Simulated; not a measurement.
# C₂H₆BGaS: one molecule under many settings

How do the results and run time of C₂H₆BGaS respond when the settings are drawn wide?

Program: an electronic-structure code, Gaussian basis. Level of theory: the settings change from run to run. These are calculated values, not measurements.

### Step 1. The molecule

The structure was relaxed beforehand with PBE0-D4 in a triple-zeta def2 set.

SMILES `[CH3][GaH][B]1CS1`, 11 atoms, charge 0, spin multiplicity 1.

Atoms are counted from 1 here; the program's logs count them from 0.

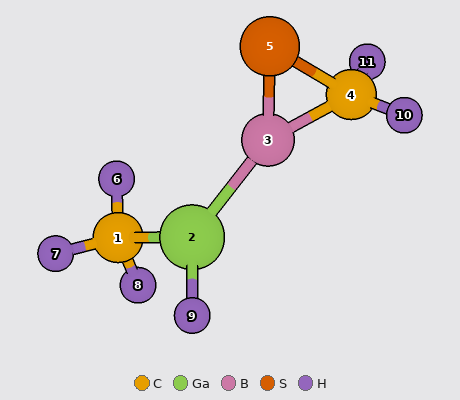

The structure; carbon amber, gallium green, boron pink, sulfur orange, hydrogen purple; atoms are numbered from 1 in the order of the file.

### Step 2. wB97X-V/x2c-TZVPPall

in.yaml reads:

```yaml
crystal:
  periodic: [false, false, false]
  atoms:
    - {symbol: C, position_ang: [-2.159753, -0.126632, 0.845861]}
    - {symbol: Ga, position_ang: [-0.239997, 0.241828, 1.092844]}
    - {symbol: B, position_ang: [1.078214, 0.349069, -0.479887]}
    - {symbol: C, position_ang: [2.083886, -0.309290, -1.451967]}
    - {symbol: S, position_ang: [1.747935, 1.485657, -1.641520]}
    - {symbol: H, position_ang: [-2.458804, -0.150181, -0.201916]}
    - {symbol: H, position_ang: [-2.755679, 0.625572, 1.368995]}
    - {symbol: H, position_ang: [-2.401512, -1.093350, 1.298200]}
    - {symbol: H, position_ang: [0.281895, 0.456570, 2.565249]}
    - {symbol: H, position_ang: [3.090416, -0.551491, -1.122339]}
    - {symbol: H, position_ang: [1.733389, -0.927751, -2.273532]}
basis:
  gaussian: {orbitals: x2c-TZVPPall}
hamiltonian: {xc: {name: wB97X-V}}
```

Command:

```sh
$ dft run in.yaml --threads 4 --pin off --events-out ev --progress --plain --max-ram 10444MiB
```

The program printed:

```text
Functional definition: wB97X-V
  name "wB97X-V"
  cite "Mardirossian & Head-Gordon, Phys. Chem. Chem. Phys. 16, 9904 (2014) doi:10.1039/C3CP54374A"
  cite "Becke, J. Chem. Phys. 107, 8554 (1997) doi:10.1063/1.475007"
  cite "Vydrov & Van Voorhis, J. Chem. Phys. 133, 244103 (2010) doi:10.1063/1.3521275"
  parameter omega = 0.3/bohr
  parameter cx = 0.167
  parameter cx1 = 0.603
  parameter cx2 = 1.194
  parameter css0 = 0.556
  parameter css1 = -0.257
  parameter cos0 = 1.219
  parameter cos1 = -1.850
  parameter b = 6.0
  parameter c = 0.01
  exchange = spin_sum(e_x_unif_sr(omega)*poly(b97_u_x, 1 - cx, cx1, cx2)) + cx*exact_x_sr(omega) + exact_x_lr(omega)
  correlation = spin_sum(e_c_pw_same_spin*poly(b97_u_same, css0, css1))
      + integral(e_c_pw_opposite_spin*poly(b97_u_opposite, cos0, cos1)) + vv10(b, c)
1588 factors; their error is unknown
375 factors; integrals over basis functions are off by at most 9.0e-6 eV
mean field evaluation 1: about -66598.3460 eV, gradient 5.1e1 eV
mean field evaluation 2: about -66600.0128 eV, gradient 4.7e1 eV
mean field evaluation 4: about -66603.7206 eV, gradient 2.2e0 eV
mean field evaluation 8: about -66603.7371 eV, gradient 6.8e-2 eV
mean field evaluation 16: about -66603.8568 eV, gradient 1.4e-4 eV
mean field -66603.85684305 eV, -2447.6465932665 hartree, gradient 2.2e-5 eV, S^2 0.000000; 0 other end points of the search recorded, 0 dependent functions left out
reference -66603.85684069 eV, -2447.6465931798 hartree; 35, 35 occupied and 232, 232 virtual orbitals, 1588 factors
Total energy: -66603.85684069 eV, -2447.6465931798 hartree
Relativity: scalar
```

Wall time 4.6 s (4 threads of INTEL XEON PLATINUM 8581C at 2.30GHz, shared host); peak memory 0.79 GiB.

### Step 3. SVWN5/def2-TZVPD

Set apart from the defaults: relativity set to none.

in.yaml: that of step 2 with these lines changed.

```diff
@@ -15,3 +15,4 @@
 basis:
-  gaussian: {orbitals: x2c-TZVPPall}
-hamiltonian: {xc: {name: wB97X-V}}
+  gaussian: {orbitals: def2-TZVPD}
+hamiltonian: {xc: {name: SVWN5}, pseudopotentials: {relativity: none}}
+output: {forces: true}
```

The command is unchanged.

The program printed:

```text
Functional definition: SVWN5
  name "SVWN5"
  cite "Dirac, Proc. Camb. Phil. Soc. 26, 376 (1930) doi:10.1017/S0305004100016108"
  cite "Slater, Phys. Rev. 81, 385 (1951) doi:10.1103/PhysRev.81.385"
  cite "Vosko, Wilk & Nusair, Can. J. Phys. 58, 1200 (1980) doi:10.1139/p80-159"
  exchange = slater_x
  correlation = vwn5_c
1488 factors; their error is unknown
mean field evaluation 1: about -65891.6840 eV, gradient 1.1e2 eV
mean field evaluation 2: about -65804.5568 eV, gradient 1.9e2 eV
mean field evaluation 4: about -65913.2574 eV, gradient 2.8e1 eV
mean field evaluation 8: about -65915.3181 eV, gradient 4.0e-1 eV
mean field evaluation 16: about -65915.2724 eV, gradient 4.5e-3 eV
mean field -65915.27236488 eV, -2422.3415804332 hartree, gradient 6.1e-5 eV, S^2 0.000000; 0 other end points of the search recorded, 0 dependent functions left out
the calculation of the forces begins
reference -65915.27243263 eV, -2422.3415829227 hartree; 35, 35 occupied and 230, 230 virtual orbitals, 1488 factors
Total energy: -65915.27243263 eV, -2422.3415829227 hartree
Atom 0 at    -2.159753    -0.126632     0.845861 Å, force     0.540695     0.110559     0.038136 eV/Å
Atom 1 at    -0.239997     0.241828     1.092844 Å, force    -0.048099    -0.030290    -0.334720 eV/Å
Atom 2 at     1.078214     0.349069    -0.479887 Å, force    -0.145085    -0.014230     0.152881 eV/Å
Atom 3 at     2.083886    -0.309290    -1.451967 Å, force    -0.273218     0.356424     0.212531 eV/Å
Atom 4 at     1.747935     1.485657    -1.641520 Å, force    -0.046966    -0.092523     0.090660 eV/Å
Atom 5 at    -2.458804    -0.150181    -0.201916 Å, force    -0.036774    -0.001217    -0.279947 eV/Å
Atom 6 at    -2.755679     0.625572     1.368995 Å, force    -0.119147     0.203749     0.159637 eV/Å
Atom 7 at    -2.401512    -1.093350     1.298200 Å, force    -0.025988    -0.244078     0.135893 eV/Å
Atom 8 at     0.281895     0.456570     2.565249 Å, force    -0.033182    -0.010749    -0.042882 eV/Å
Atom 9 at     3.090416    -0.551491    -1.122339 Å, force     0.307568    -0.079432     0.114835 eV/Å
Atom 10 at     1.733389    -0.927751    -2.273532 Å, force    -0.119805    -0.198214    -0.247023 eV/Å
Dipole moment:    -0.078465    -0.218733    -0.033416 e Å
```

It took 1.3 s on 4 threads of INTEL XEON PLATINUM 8581C at 2.30GHz, shared host.

Largest force 0.553 eV/Å, dipole 1.13 D.

### Step 4. B3LYP5/6-31G*

Set apart from the defaults: the search for lower states set to light.

in.yaml: that of step 3 with these lines changed.

```diff
@@ -15,4 +15,4 @@
 basis:
-  gaussian: {orbitals: def2-TZVPD}
-hamiltonian: {xc: {name: SVWN5}, pseudopotentials: {relativity: none}}
-output: {forces: true}
+  gaussian: {orbitals: "6-31G*"}
+hamiltonian: {xc: {name: B3LYP5}}
+scf: {lower_state_search: light}
```

Same command.

The program printed:

```text
Functional definition: B3LYP5
  name "B3LYP5"
  cite "Stephens, Devlin, Chabalowski & Frisch, J. Phys. Chem. 98, 11623 (1994) doi:10.1021/j100096a001"
  cite "Becke, Phys. Rev. A 38, 3098 (1988) doi:10.1103/PhysRevA.38.3098"
  cite "Lee, Yang & Parr, Phys. Rev. B 37, 785 (1988) doi:10.1103/PhysRevB.37.785"
  cite "Vosko, Wilk & Nusair, Can. J. Phys. 58, 1200 (1980) doi:10.1139/p80-159"
  parameter a0 = 0.2
  parameter ax = 0.72
  parameter ac = 0.81
  exchange = (1 - a0 - ax)*slater_x + ax*b88_x + a0*exact_x
  correlation = (1 - ac)*vwn5_c + ac*lyp_c
1097 factors; integrals over basis functions are off by at most 9.5e-4 eV
mean field evaluation 1: about -66039.2467 eV, gradient 6.1e1 eV
mean field evaluation 2: about -66030.5612 eV, gradient 8.2e1 eV
mean field evaluation 4: about -66047.6003 eV, gradient 5.1e0 eV
mean field evaluation 8: about -66047.8213 eV, gradient 1.8e-1 eV
mean field evaluation 16: about -66047.8214 eV, gradient 1.1e-4 eV
mean field -66047.82143144 eV, -2427.2126687841 hartree, gradient 2.5e-5 eV, S^2 0.000000; 0 other end points of the search recorded, 0 dependent functions left out
reference -66047.82171258 eV, -2427.2126791158 hartree; 35, 35 occupied and 76, 76 virtual orbitals, 1097 factors
Total energy: -66047.82171258 eV, -2427.2126791158 hartree
```

Wall time 0.9 s (4 threads of INTEL XEON PLATINUM 8581C at 2.30GHz, shared host).

### Step 5. wB97X/def2-mTZVPP

Set apart from the defaults: multiplicity 3, restricted open-shell orbitals, high accuracy.

in.yaml: that of step 4 with these lines changed.

```diff
@@ -15,4 +15,6 @@
 basis:
-  gaussian: {orbitals: "6-31G*"}
-hamiltonian: {xc: {name: B3LYP5}}
-scf: {lower_state_search: light}
+  gaussian: {orbitals: def2-mTZVPP}
+magnetization: {spin_polarized: false, initial_magnetization: 2}
+hamiltonian: {xc: {name: wB97X}}
+accuracy: high
+output: {forces: true}
```

Same command.

The program printed:

```text
Functional definition: wB97X
  name "wB97X"
  cite "Chai & Head-Gordon, J. Chem. Phys. 128, 084106 (2008) doi:10.1063/1.2834918"
  cite "Becke, J. Chem. Phys. 107, 8554 (1997) doi:10.1063/1.475007"
  parameter omega = 0.3/bohr
  parameter cx = 0.157706
  parameter cx1 = 0.726479
  parameter cx2 = 1.04760
  parameter cx3 = -5.70635
  parameter cx4 = 13.2794
  parameter css1 = -4.33879
  parameter css2 = 18.2308
  parameter css3 = -31.7430
  parameter css4 = 17.2901
  parameter cos1 = 2.37031
  parameter cos2 = -11.3995
  parameter cos3 = 6.58405
  parameter cos4 = -3.78132
  # The coefficients of nought are those of the uniform gas.
  exchange = spin_sum(e_x_unif_sr(omega)*poly(b97_u_x, 1 - cx, cx1, cx2, cx3, cx4)) + cx*exact_x_sr(omega)
      + exact_x_lr(omega)
  correlation = spin_sum(e_c_pw_same_spin*poly(b97_u_same, 1, css1, css2, css3, css4))
      + integral(e_c_pw_opposite_spin*poly(b97_u_opposite, 1, cos1, cos2, cos3, cos4))
3167 factors; integrals over basis functions are off by at most 5.7e-8 eV
528 factors; integrals over basis functions are off by at most 1.8e-9 eV
mean field evaluation 1: about -66053.0455 eV, gradient 4.6e1 eV
mean field evaluation 2: about -66053.2033 eV, gradient 4.6e1 eV
mean field evaluation 4: about -66057.7213 eV, gradient 1.3e1 eV
mean field evaluation 8: about -66058.2953 eV, gradient 8.2e-1 eV
mean field evaluation 16: about -66058.3259 eV, gradient 7.9e-2 eV
mean field evaluation 32: about -66058.3277 eV, gradient 2.5e-3 eV
mean field evaluation 64: about -66057.9266 eV, gradient 9.6e0 eV
mean field evaluation 96: about -66058.1953 eV, gradient 1.3e0 eV
mean field -66058.40690707 eV, -2427.6016778385 hartree, gradient 2.3e-8 eV, S^2 2.000000; 12 other end points of the search recorded, 0 dependent functions left out
the calculation of the forces begins
reference -66058.40690385 eV, -2427.6016777199 hartree; 36, 34 occupied and 114, 116 virtual orbitals, 3167 factors
Total energy: -66058.40690385 eV, -2427.6016777199 hartree
Atom 0 at    -2.159753    -0.126632     0.845861 Å, force    -0.111578     0.010513     0.160201 eV/Å
Atom 1 at    -0.239997     0.241828     1.092844 Å, force     0.406448     0.064077    -0.375609 eV/Å
Atom 2 at     1.078214     0.349069    -0.479887 Å, force    -1.611139    -2.711333     2.745335 eV/Å
Atom 3 at     2.083886    -0.309290    -1.451967 Å, force    -0.886359     0.630491     0.874019 eV/Å
Atom 4 at     1.747935     1.485657    -1.641520 Å, force     1.956108     1.648363    -2.850529 eV/Å
Atom 5 at    -2.458804    -0.150181    -0.201916 Å, force     0.026517    -0.004146    -0.010052 eV/Å
Atom 6 at    -2.755679     0.625572     1.368995 Å, force    -0.083164    -0.021937     0.011384 eV/Å
Atom 7 at    -2.401512    -1.093350     1.298200 Å, force    -0.061629    -0.003451    -0.000736 eV/Å
Atom 8 at     0.281895     0.456570     2.565249 Å, force    -0.124808    -0.032260     0.152490 eV/Å
Atom 9 at     3.090416    -0.551491    -1.122339 Å, force     0.390270     0.255221    -0.251109 eV/Å
Atom 10 at     1.733389    -0.927751    -2.273532 Å, force     0.099333     0.164463    -0.455395 eV/Å
Dipole moment:     0.332660     0.041123    -0.524855 e Å
```

Run time: 97 s. Hardware: 4 threads of INTEL XEON PLATINUM 8581C at 2.30GHz, shared host; peak memory 1.8 GiB.

Largest force 4.181 eV/Å, dipole 2.99 D.

### Step 6. SVWN5/def2-mTZVPP

in.yaml: that of step 5 with these lines changed.

```diff
@@ -16,5 +16,2 @@
   gaussian: {orbitals: def2-mTZVPP}
-magnetization: {spin_polarized: false, initial_magnetization: 2}
-hamiltonian: {xc: {name: wB97X}}
-accuracy: high
-output: {forces: true}
+hamiltonian: {xc: {name: SVWN5}}
```

Same command.

The program printed:

```text
Functional definition: SVWN5
  name "SVWN5"
  cite "Dirac, Proc. Camb. Phil. Soc. 26, 376 (1930) doi:10.1017/S0305004100016108"
  cite "Slater, Phys. Rev. 81, 385 (1951) doi:10.1103/PhysRev.81.385"
  cite "Vosko, Wilk & Nusair, Can. J. Phys. 58, 1200 (1980) doi:10.1139/p80-159"
  exchange = slater_x
  correlation = vwn5_c
1513 factors; their error is unknown
mean field evaluation 1: about -65894.6586 eV, gradient 9.8e1 eV
mean field evaluation 2: about -65821.5049 eV, gradient 1.7e2 eV
mean field evaluation 4: about -65913.3396 eV, gradient 2.4e1 eV
mean field evaluation 8: about -65914.8476 eV, gradient 2.8e-1 eV
mean field evaluation 16: about -65914.8114 eV, gradient 7.0e-4 eV
mean field -65914.81136029 eV, -2422.3246388269 hartree, gradient 5.4e-5 eV, S^2 0.000000; 0 other end points of the search recorded, 0 dependent functions left out
reference -65914.81140367 eV, -2422.3246404210 hartree; 35, 35 occupied and 115, 115 virtual orbitals, 1513 factors
Total energy: -65914.81140367 eV, -2422.3246404210 hartree
```

Run time: 0.45 s. Hardware: 4 threads of INTEL XEON PLATINUM 8581C at 2.30GHz, shared host.

(Continued in part 2 of 2.)

Hardware used for the timed runs behind this: 4 threads of Intel Xeon Platinum 8581C. The machines were shared, and the program was a development build.
